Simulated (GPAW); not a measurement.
# Collinear magnetic orders of BaCo2As2 with GPAW

Wanted: the moments of BaCo2As2 and the energy of each order that was tried.

Main program and level: GPAW 26.7.0; PBE; plane waves with GPAW's PAW setups, scalar-relativistic.

## Step 1: Set-up

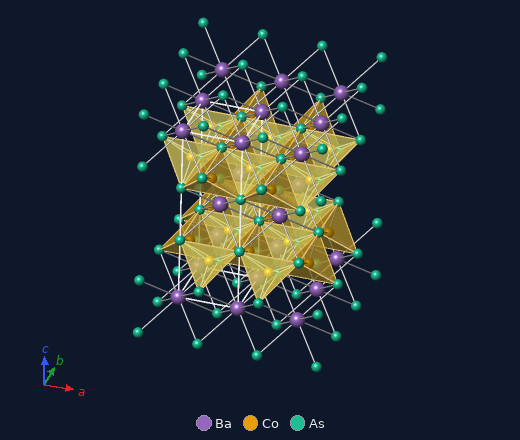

The starting structure, seen slightly off an axis (barium purple, cobalt orange, arsenic teal). 2×2×1 cells are drawn. This picture shows the conventional cell, with its axes. Some periodic images of atoms are drawn too.

The cell comes from a database of computed structures and need not be the stable phase.

## Step 2: Run 1 (ferro ++)

Parallel moments need no larger cell; this start tests for a ferromagnetic state only.

File order1.py:

```python
import json
import numpy as np
from ase import Atoms
from ase.parallel import paropen, parprint
from gpaw import GPAW

atoms = Atoms(['Ba', 'Co', 'Co', 'As', 'As'],
    cell=[[-2.00096784, 2.00096784, 6.19560563],
         [2.00096784, -2.00096784, 6.19560563],
         [2.00096784, 2.00096784, -6.19560563]],
    scaled_positions=[[0.0, 0.0, 0.0],
         [0.75, 0.25, 0.5],
         [0.25, 0.75, 0.5],
         [0.65708188, 0.65708188, 0.0],
         [0.34291812, 0.34291812, 0.0]],
    pbc=True,
    magmoms=[0.0, 2.0, 2.0, 0.0, 0.0])
atoms.calc = GPAW(mode={'name': 'pw', 'ecut': 550},
    xc='PBE',
    kpts={'size': (12, 12, 12), 'gamma': True},
    occupations={'name': 'fermi-dirac', 'width': 0.05},
    convergence={'density': 1e-05, 'energy': 1e-05},
    maxiter=200,
    symmetry={'tolerance': 1e-4},
    txt='order1.txt')
e = atoms.get_potential_energy(force_consistent=True)
res = {'free_energy': e, 'energy_sigma0': atoms.get_potential_energy(), 'fermi_energy': atoms.calc.get_fermi_level()}
res['moments'] = atoms.get_magnetic_moments().tolist()
res['total'] = atoms.get_magnetic_moment()
parprint('site moments (muB):', np.round(res['moments'], 3))
parprint(f"total moment: {res['total']:.3f} muB")
parprint(f'free energy: {e:.6f} eV')
atoms.calc.write('order1.gpw')
with paropen('results.json', 'w') as f:
    json.dump(res, f)
```

Command:

```
> OMP_NUM_THREADS=1 mpirun -n 4 gpaw python order1.py > order1.log
```

Numbers of over 12 decimals in the logs are rounded to 6 here.

The log of the run:

```text
UserWarning: The angles between your unit-cell vectors are 145.8, 145.8 and 49.1 degrees.  Results may be wrong!  Please Niggli-reduce your unit-cell so that the angles are closer to 90 degrees:

  from ase.build import niggli_reduce
  niggli_reduce(atoms)

UserWarning: The angles between your unit-cell vectors are 145.8, 145.8 and 49.1 degrees.  Results may be wrong!  Please Niggli-reduce your unit-cell so that the angles are closer to 90 degrees:

  from ase.build import niggli_reduce
  niggli_reduce(atoms)

UserWarning: The angles between your unit-cell vectors are 145.8, 145.8 and 49.1 degrees.  Results may be wrong!  Please Niggli-reduce your unit-cell so that the angles are closer to 90 degrees:

  from ase.build import niggli_reduce
  niggli_reduce(atoms)

UserWarning: The angles between your unit-cell vectors are 145.8, 145.8 and 49.1 degrees.  Results may be wrong!  Please Niggli-reduce your unit-cell so that the angles are closer to 90 degrees:

  from ase.build import niggli_reduce
  niggli_reduce(atoms)

site moments (muB): [0.006 0.538 0.538 0.    0.   ]
total moment: 1.114 muB
free energy: -30.689838 eV

--- order1.txt ---
Input parameters:
  mode=PW(ecut=550),
  convergence={'density': 1e-05, 'energy': 1e-05},
  kpts=MonkhorstPack(size=(12, 12, 12), gamma=True),
  maxiter=200,
  occupations=Occupations(name='fermi-dirac', width=0.05),
  symmetry=Symmetry(tolerance=0.0001),
  xc=XC(name='PBE')

Diagonalizing LCAO Hamiltonian
Converting LCAO to pw mode

       As

       AsCo
            Co

       Ba

Atoms  # Å, Bohr magnetons
|   | symbol |         x |        y |        z |    initial magnetic moments |
|---|--------|-----------|----------|----------|-----------------------------|
| 0 |     Ba |  0.000000 | 0.000000 | 0.000000 | ( 0.0000,  0.0000,  0.0000) |
| 1 |     Co | -0.000000 | 2.000968 | 3.097803 | ( 0.0000,  0.0000,  2.0000) |
| 2 |     Co |  2.000968 | 0.000000 | 3.097803 | ( 0.0000,  0.0000,  2.0000) |
| 3 |     As | -0.000000 | 0.000000 | 8.142040 | ( 0.0000,  0.0000,  0.0000) |
| 4 |     As | -0.000000 | 0.000000 | 4.249171 | ( 0.0000,  0.0000,  0.0000) |

Unit cell  # Å
| periodic |         x |         y |         z |  lengths |     angles |
|----------|-----------|-----------|-----------|----------|------------|
|      yes | -2.000968 |  2.000968 |  6.195606 | 6.811261 | 145.831990 |
|      yes |  2.000968 | -2.000968 |  6.195606 | 6.811261 | 145.831990 |
|      yes |  2.000968 |  2.000968 | -6.195606 | 6.811261 |  49.096381 |

Number of symmetries: 16

BZ-sampling:
  Number of BZ points: 1728
  Number of IBZ points: 163

  Monkhorst-Pack size: [12, 12, 12]
  Monkhorst-Pack shift: [0.041667, 0.041667, 0.041667]

K-points  # in reciprocal-cell coordinates
|     |                                coordinates |     weight |
|-----|--------------------------------------------|------------|
|   0 | ( -0.00000000,  -0.00000000,  -0.00000000) | 0.00057870 |
|   1 | (  0.08333333,  -0.08333333,  -0.00000000) | 0.00231481 |
|   2 | (  0.08333333,  -0.08333333,   0.08333333) | 0.00231481 |
|   3 | (  0.08333333,  -0.00000000,  -0.00000000) | 0.00462963 |
|   4 | (  0.08333333,   0.08333333,  -0.08333333) | 0.00115741 |
|   5 | (  0.16666667,  -0.16666667,  -0.00000000) | 0.00231481 |
|   6 | (  0.16666667,  -0.16666667,   0.08333333) | 0.00462963 |
|   7 | (  0.16666667,  -0.16666667,   0.16666667) | 0.00231481 |
|   8 | (  0.16666667,  -0.08333333,  -0.00000000) | 0.00925926 |
|   9 | (  0.16666667,  -0.08333333,   0.08333333) | 0.00462963 |
| ... |                                            |            |
| 162 | (  0.50000000,   0.50000000,   0.50000000) | 0.00057870 |

Plane wave coefficients: 2936
Cutoff: 550.0 eV

Spin-components: 2 (collinear spins)
Bands:           30
Projectors:      28
Spin-degeneracy: 1
Datatype:        complex128

Parallelization:
  kpt:    4
  domain: 1
  band:   1

Density:
  Valence electrons: 38.0
  Components: 2
  Grid points: [40 40 40]
  Charge: 0.0  # |e|

Potential:
  Grid points: [40 40 40]

species:
  Ba:
    name:    Barium
    Z:       56.0
    valence: 10
    core:    46
    charge:  0.0  # [|e|]
    compensation charges:
      type: gauss
      rc: 0.37  # [Å]
      lmax: 2
    cutoffs:
      filter: 2.06  # [Å]
      core: 2.33  # [Å]
    projectors
    | kind |    occ | energy [eV] | rcut [Å] |
    |------|--------|-------------|----------|
    |   5s |  2.000 |     -33.644 |    1.164 |
    |   6s |  2.000 |      -3.229 |    1.164 |
    |   5p |  6.000 |     -18.744 |    1.164 |
    |    p |        |       0.000 |    1.164 |
    |    d |        |       0.000 |    1.164 |
    |    d |        |      27.211 |    1.164 |

    Using partial waves for Ba as LCAO basis

  Co:
    name:    Cobalt
    Z:       27.0
    valence: 9
    core:    18
    charge:  0.0  # [|e|]
    compensation charges:
      type: gauss
      rc: 0.32  # [Å]
      lmax: 2
    cutoffs:
      filter: 1.87  # [Å]
      core: 2.55  # [Å]
    projectors
    | kind |    occ | energy [eV] | rcut [Å] |
    |------|--------|-------------|----------|
    |   4s |  2.000 |      -5.469 |    1.005 |
    |   4p |  0.000 |      -1.277 |    1.058 |
    |   3d |  7.000 |      -8.205 |    1.005 |
    |    s |        |      21.742 |    1.005 |
    |    p |        |      25.934 |    1.058 |
    |    d |        |      19.007 |    1.005 |

    Using partial waves for Co as LCAO basis

  As:
    name:    Arsenic
    Z:       33.0
    valence: 5
    core:    28
    charge:  0.0  # [|e|]
    compensation charges:
      type: gauss
      rc: 0.33  # [Å]
      lmax: 2
    cutoffs:
      filter: 1.87  # [Å]
      core: 2.96  # [Å]
    projectors
    | kind |    occ | energy [eV] | rcut [Å] |
    |------|--------|-------------|----------|
    |   4s |  2.000 |     -14.487 |    1.058 |
    |   4p |  3.000 |      -5.196 |    1.058 |
    |    s |        |      12.725 |    1.058 |
    |    p |        |      22.016 |    1.058 |
    |    d |        |       0.000 |    1.058 |

    Using partial waves for As as LCAO basis

Reference energy: -420089.209523  # eV

eigensolver:
  PPCG
  Converge bands: occupied
  niter=2

density mixing:
  MSR1-Mixer
  Pratt-step length: 0.05
  Maximum mixing coefficient: 0.75
  Old densities: 10
  SVD Regularization: 0.005
  Good broyden scale: 1.0
  Trust region scale: 1.0
  Backstep threshold: 4.0
  History deletion threshold: 6.0
  Fourier metric: weight=20.0, sigma=0.015

occupation numbers:
  Fermi-Dirac:
    width: 0.0500  # eV

poisson solver:
  ecut: 4400.0  # eV

xc functional:
  name: PBE with 2 nearest neighbor stencil

convergence criteria:
- Maximum integral of absolute [dens]ity change: 1e-05 electrons / valence electron
- Maximum [total energy] change in last 3 cyles: 1e-05 eV / valence electron
- Maximum integral of absolute [eigenst]ate change: 4e-08 eV^2 / valence electron
maximum number of iterations: 200

SCF iterations
|iter     |      energy | eigst |  dens |  magmom |
|---------|-------------|-------|-------|---------|
|iter:   1|       0s |  -31.664148 | +0.37 |       |  +4.0152|
|iter:   2|      29s |  -30.706374 | -1.32 | -0.80 |  +3.8941|
|iter:   3|      57s |  -30.335581 | -1.69 | -0.94 |  +3.4708|
|iter:   4|      86s |  -30.512070 | -2.23 | -1.15 |  +2.6801|
|iter:   5|     115s |  -30.631984 | -2.16 | -1.34 |  +1.8415|
|iter:   6|     145s |  -30.673748 | -2.52 | -1.72 |  +1.1092|
|iter:   7|     174s |  -30.675714 | -3.61 | -1.95 |  +1.1747|
|iter:   8|     202s |  -30.676162 | -3.58 | -2.18 |  +1.0813|
|iter:   9|     232s |  -30.676305 | -4.72 | -2.68 |  +1.1016|
|iter:  10|     261s |  -30.676337c| -6.00 | -3.24 |  +1.1142|
|iter:  11|     291s |  -30.676331c| -6.63 | -3.80 |  +1.1141|
|iter:  12|     320s |  -30.676326c| -7.28 | -4.22 |  +1.1143|
|iter:  13|     334s |  -30.676325c| -7.74c| -4.76 |  +1.1142|
|iter:  14|     347s |  -30.676325c| -8.31c| -5.38c|  +1.1141|

Converged in 14 steps
Energy contributions relative to reference atoms: (reference = -420089.209523)

Energy contributions:
  Kinetic:          56.444054
  Coulomb:         -46.772983
  Zero:             -0.089718
  External:          0.000000
  Xc:              -40.244166
  Entropy:          -0.027025
  Spinorbit:         0.000000
  ----------------------------
  Free energy:     -30.689838
  Extrapolated:    -30.676325

dipole moment: (-25.320211, -25.320211, 3.467676)  # |e|*Ang

Total magnetic moment: (0.000000, 0.000000, 1.114132)

Local magnetic moments
|        x |        y |        z |
|----------|----------|----------|
| 0.000000 | 0.000000 | 0.005546 |  # Ba   0
| 0.000000 | 0.000000 | 0.537548 |  # Co   1
| 0.000000 | 0.000000 | 0.537548 |  # Co   2
| 0.000000 | 0.000000 | 0.000119 |  # As   3
| 0.000000 | 0.000000 | 0.000119 |  # As   4

Fermi level: 8.915
Eigenvalues  # (at kpt = [-0.000, -0.000, -0.000])
| band index |      eig [eV] | occ [0-1] |      eig [eV] | occ [0-1] |
|------------|---------------|-----------|---------------|-----------|
|          0 |       -19.241 |     1.000 |       -19.233 |     1.000 |
|        ... |               |           |               |           |
|         11 |         5.644 |     1.000 |         5.714 |     1.000 |
|         12 |         5.727 |     1.000 |         6.539 |     1.000 |
|         13 |         7.424 |     1.000 |         7.912 |     1.000 |
|         14 |         7.563 |     1.000 |         7.964 |     1.000 |
|         15 |         7.760 |     1.000 |         8.087 |     1.000 |
|         16 |         8.035 |     1.000 |         8.394 |     1.000 |
|         17 |         8.053 |     1.000 |         8.394 |     1.000 |
|         18 |         8.053 |     1.000 |         9.093 |     0.028 |
|         19 |         9.146 |     0.010 |         9.205 |     0.003 |
|         20 |        11.108 |     0.000 |        11.318 |     0.000 |
|         21 |        11.108 |     0.000 |        11.318 |     0.000 |
|         22 |        11.743 |     0.000 |        11.866 |     0.000 |
|         23 |        11.841 |     0.000 |        11.873 |     0.000 |
|         24 |        12.574 |     0.000 |        12.757 |     0.000 |
|         25 |        12.680 |     0.000 |        12.771 |     0.000 |
|        ... |               |           |               |           |
|         29 |        16.600 |     0.000 |        16.649 |     0.000 |

No gap
No difference between direct/indirect transitions
```

Elapsed: 6.5 min, on 4 MPI ranks of Arm Neoverse V1, shared host; peak memory 1.7 GiB; 26 min of CPU time.

The program warns that the cell vectors are strongly skewed. A reduced cell would be the safer input.

Spin moment in the augmentation sphere by atom:

```
atom  spin moment in the augmentation sphere (μB)
 Ba1                                        0.006
 Co2                                        0.538
 Co3                                        0.538
 As4                                        0.000
 As5                                        0.000
```

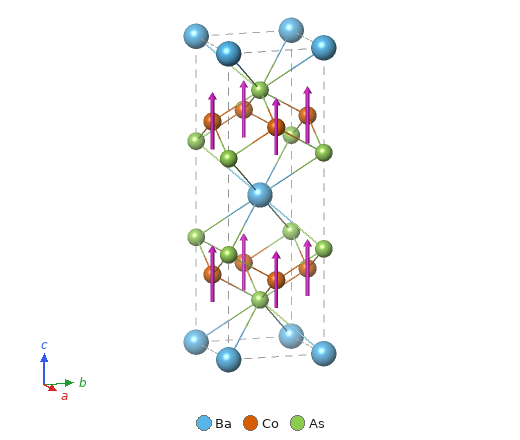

Spin moment in the augmentation sphere as arrows, the longest 0.538 μB. Up and down stand for the sign. Arrows give size and sign along the axis of quantisation, drawn up and down the page. Some periodic images of atoms are drawn too.

Numbers from this step:

```
magnetization : 1.114 μB
final state   : ferromagnetic
```

After 14 cycles the largest moment stands at 0.538 μB.

(Part 1 of 2 ends here.)

[Logs and program files are shortened in this print: banners, set-up blocks, solver, clock and traceback lines can be left out without a mark of their own.]

[Logs are printed without paths, hosts, clocks, repeated set-up lines and the standing remarks that a program may print on its own settings, such as how far it seeks lower states.]

[Hosts, paths, dates, database ids (printed as entryN), source tags and the programs' standing remarks are cut or masked in the printed files.]

[Where a cell is said to come from a database of computed structures, the database is the Materials Project.]
